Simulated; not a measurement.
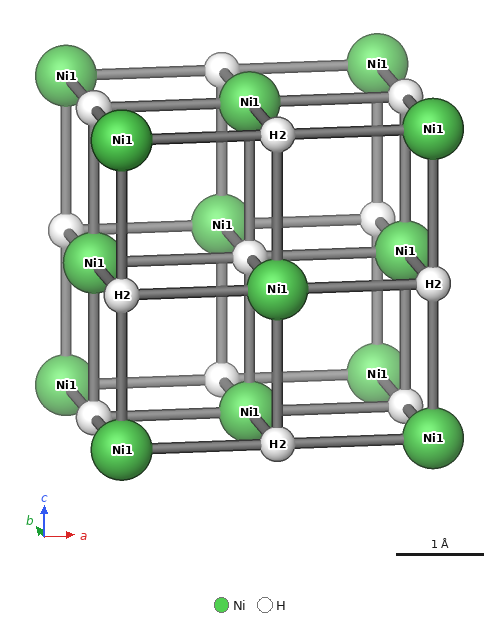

**Figure 1.** The input geometry (ball-and-stick view of the cell 4 times as large as that of the calculation, set on its symmetry axes, seen slightly off an axis; atoms are numbered from 1 in the order of the input). Near neighbours in the crystal (not all of them lie inside the picture): Ni has 6 H at 1.82 Å; H has 6 Ni at 1.82 Å.

**Run report: NiH, single-point calculation**

- system: NiH (Fm-3m, 2 atoms in the cell)
- method: DFT, PBE, plane waves, PAW, no spin polarisation

The structure derives from a Materials Project entry. Figures and captions count atoms from 1; the log counts them from 0 in places.

The program's output
```
Warning: output.forces, output.stress, relax.cell or npt_langevin: where a Kohn–Sham band that disperses or a degenerate level is filled in part under the method tetrahedron, the forces or the stress that this run publishes need not agree with its energy (scf.occupations.method in the input reference, under Limitations); prefer a smearing scheme for the forces or the stress
Engine: dft, aarch64-unknown-linux-gnu
Pseudopotentials: kind: paw
Pseudopotential: Ni, paw, valence charge 18, recommended cutoff 420 eV (normal), Ni.paw
Pseudopotential: H, paw, valence charge 1, recommended cutoff 420 eV (normal), H.paw
Functional definition: PBE
  parameter kappa = 0.804
  parameter beta = 0.06672455060314922
  exchange = pbe_x(kappa = kappa, mu = beta*pi^2/3)
  correlation = pbe_c(beta = beta)
davidson cushion auto → on  (no smearing: the cushion is to keep the highest requested band from converging to the state above it; pin scf.eigensolver.cushion to override)
Crystal: 2 atoms, lattice volume = 12.117 Å³
Basis set: ecut = 420 eV, 259 PW (Γ), exchange–correlation on 36×36×36 points (8 copies of the dense FFT grid, shifted against one another)
Bands: 14, of which v1, the nominal top of the filled ones, is band 10 counted from 1 (9 counted from 0)
Symmetry: 48 space group operations
Space group: Fm-3m (ITA 225), of the structure as read, at distance tolerance 2.3e-5 Å
k-points: 256 of 8000
Non-local potential: Ni, projectors of the file, l = 0: 3, l = 1: 2, l = 2: 3, l = 3: 1
Non-local potential: H, projectors of the file, l = 0: 2, l = 1: 1
PAW form: soft (Blöchl's): semilocal exchange-correlation on the pseudo side does not see the compensation charge
PAW one-centre angular grid: Ni, 590 points (default); XC on 64 Gauss nodes
PAW one-centre angular grid: H, 110 points (default); XC on 64 Gauss nodes
Initial density: superposition of atomic densities (neutral atoms: chi_scale 0, normalization atom), corrected by the library's trained network
Initial wavefunctions: pseudopotential atomic-orbital guess
Functional: x = pbe(κ = 0.804, μ = 0.2195149727645171), c = pbe(β = 0.06672455060314922)
SCF iter   1: F=—  HF=-5855.624235 eV  |F-HF|=—  |Δ(HF+E_count)|=         —  Δρ=4.38e-3  dr2=1.43e-3  ethr=1.77e-3  ⟨swp⟩=6.3  Hψ=17047  notcnv=0
preconditioner: auto → none  [metal: no gap  n_scr=0 (ndim 8)  ℏωp=35.4 eV  f_vac=0.000]
SCF iter   2: F=—  HF=-5855.625087 eV  |F-HF|=—  |Δ(HF+E_count)|=   8.52e-4  Δρ=5.83e-3  dr2=2.02e-3  ethr=7.51e-6  ⟨swp⟩=3.7  Hψ=11076  notcnv=0
iter 3 solved again at ethr=3.31e-7 eV; its pass at ethr=7.51e-6 eV (dr2=6.30e-5 eV) is discarded
SCF iter   3: F=—  HF=-5855.624718 eV  |F-HF|=—  |Δ(HF+E_count)|=   3.69e-4  Δρ=1.15e-3  dr2=6.60e-5  ethr=3.31e-7  ⟨swp⟩=2.5  Hψ=17239  notcnv=0
SCF iter   4: F=—  HF=-5855.624818 eV  |F-HF|=—  |Δ(HF+E_count)|=   1.00e-4  Δρ=3.08e-4  dr2=3.52e-6  ethr=3.31e-7  ⟨swp⟩=2.9  Hψ=8507  notcnv=0
SCF iter   5: F=—  HF=-5855.624824 eV  |F-HF|=—  |Δ(HF+E_count)|=   5.61e-6  Δρ=9.33e-5  dr2=4.59e-7  ethr=1.85e-8  ⟨swp⟩=3.0  Hψ=9802  notcnv=0
SCF iter   6: F=-5855.624824 eV  HF=-5855.624824 eV  |F-HF|=3.05e-9  |Δ(HF+E_count)|=   2.37e-7  Δρ=7.05e-6  dr2=3.63e-9  ethr=2.41e-9  ⟨swp⟩=2.1  Hψ=8226  notcnv=0
SCF 1 converged in 6 iterations: F = -5855.624824 eV  dr2 = 3.63e-9
  Residual-converged pass: ⟨swp⟩=3.3  Hψ=9621  notcnv=0  max |occ|·‖R‖ = 6.7e-6 eV (tolerance 6.7e-6 eV)  dr2=3.30e-9  dr2_onsite=9.82e-10  max |Δocc| = 1.4e-9
  greatest PAW one-centre occupation: 1.001 electrons in one spin orbital (limit 2), on the Ni atom at site 0 (counted from 0), in its partial waves of l = 1
```

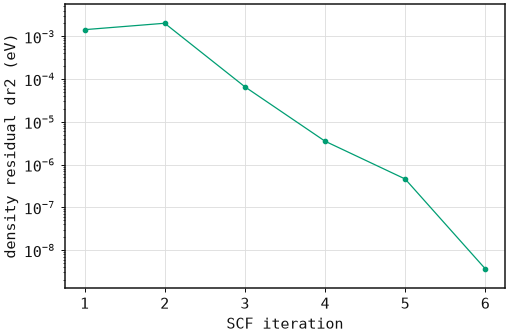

**Figure 2.** Convergence of the self-consistent field: density residual dr2 against the SCF iteration. The residual falls almost steadily, with no more than small rises.

```
SCF converged after 6 iterations
Stability not checked: this state was not tested for a lower state beside it, because cold or Methfessel-Paxton smearing, or corrected tetrahedra, fill the levels in a way that the test cannot read (fill_not_monotonic; see scf.lower_state_search)
Free energy (F): -5855.624824 eV
Harris-Foulkes:  -5855.624824 eV  (|F-HF|=3.05e-9)
Internal energy: -5855.624824 eV  (E = F + TS)
E sigma→0 (E₀):  -5855.624824 eV
Entropy (-TS):   0.000000 eV (0.000 meV/atom)
Fermi energy:    18.031688 eV
--- Per-component energies (eV) ---
  E_band       = -279.603302
  E_kinetic    = 299.840473
  E_local      = -3531.286828  (includes V_loc(G=0)·N_el)
  E_nonlocal   = 642.266518
  E_hartree    = 1483.039567
  E_xc         = -94.787870
  E_vxc        = -122.407790  (∫ρ·V_xc dr)
  E_paw        = -1634.743828  (= ΣΔE_a)
  E_vpaw       = -534.098453  (= ΣTr[D̂ρ^β])
  E_aug_tail   = -0.000765  (compensation charges beyond the density's cutoff)
  E_ewald      = -3019.952091
  E_smearing   = 0.000000  (= −TS)
  E_closure    = -0.000000  (closes the sum)
  Σ components = -5855.624824   (vs F -5855.624824, Δ=0.00e0)
--- Forces (eV/Å), atoms counted from 1 ---
  atom   1  Ni    -0.00000000    -0.00000000    -0.00000000
  atom   2  H      0.00000000    -0.00000000    -0.00000000
  max |Σ_I F_I| component: 4.77e-31 eV/Å
--- Stress (GPa, compression-positive) ---
       14.170473       0.000000      -0.000000
       -0.000000      14.170473      -0.000000
       -0.000000       0.000000      14.170473
  P = ⅓ Tr σ = 14.1705 GPa (141.705 kbar)
--- Band table (eV; the first three rows and the last of 256) ---
  k-point 0: bands = ["-85.1356", "-45.4749", "-45.4749", "-45.4749", "5.1687", "15.8453", "15.8453", "15.8453", "16.7531", "16.7531", "33.1336", "39.3171", "39.6072", "39.6072"]
  k-point 1: bands = ["-85.1350", "-45.4788", "-45.4754", "-45.4754", "5.2536", "15.8162", "15.8659", "15.8659", "16.7402", "16.7402", "32.6689", "38.7892", "39.5363", "39.5363"]
  k-point 2: bands = ["-85.1335", "-45.4903", "-45.4770", "-45.4770", "5.5066", "15.7302", "15.9192", "15.9192", "16.7107", "16.7107", "31.4923", "37.5575", "39.3626", "39.3626"]
  k-point 255: bands = ["-85.1064", "-45.5797", "-45.5797", "-45.5363", "10.7959", "14.9561", "14.9561", "16.5074", "17.7440", "21.3112", "23.5203", "23.5203", "26.1245", "41.3184"]
```

The run was set up as follows.

Input file
```yaml
crystal:
  lattice:
    - [0.0, 1.8230032459, 1.8230032459]
    - [1.8230032459, 0.0, 1.8230032459]
    - [1.8230032459, 1.8230032459, 0.0]
  atoms:
    - { symbol: Ni, position: [0.0, 0.0, 0.0] }
    - { symbol: H, position: [0.5, 0.5, 0.5] }
basis:
  ecutwfc: 420
  precision: f64
kpoints:
  mp_grid: { grid: [20, 20, 20] }
hamiltonian:
  xc: pbe
scf:
  occupations: { method: tetrahedron }
  eigensolver: { kind: davidson }
output:
  forces: true
  eigenvalues: true
  stress: true
```

Launched with:
```bash
dft run input.yaml --threads 1 --pin off --max-ram 2560MiB --backend cpu --events-out ev --progress --plain --runs-dir out
```

Results in brief

| quantity | value |
| --- | --- |
| outcome | converged |
| space group (tolerance 0.01 Å) | Fm-3m (225) |
| electrons treated | 19 |
| free energy | −5855.6248 eV |
| Fermi energy | 18.032 eV |
| gap on the k-point mesh | none (metallic) |
| pressure | 14.17 GPa |
| largest force (length of the vector) | under 0.001 eV/Å |
| hardware | 1 thread of Arm Neoverse V1, 24 GiB of memory available, shared host |
| wall time | 3.4 s |
| peak memory | 0.3 GiB |

Settings chosen away from the usual ones: scf.eigensolver.kind set to davidson; basis.precision set to f64; scf.occupations.width removed; scf.occupations.method set to tetrahedron (from gaussian). The program warns: forces and stress from tetrahedron occupations may miss the slope of the energy. The run has no spin polarisation, so a magnetic state may lie lower. The cell is under a pressure of 14.2 GPa at this level, so it is not at its equilibrium volume.
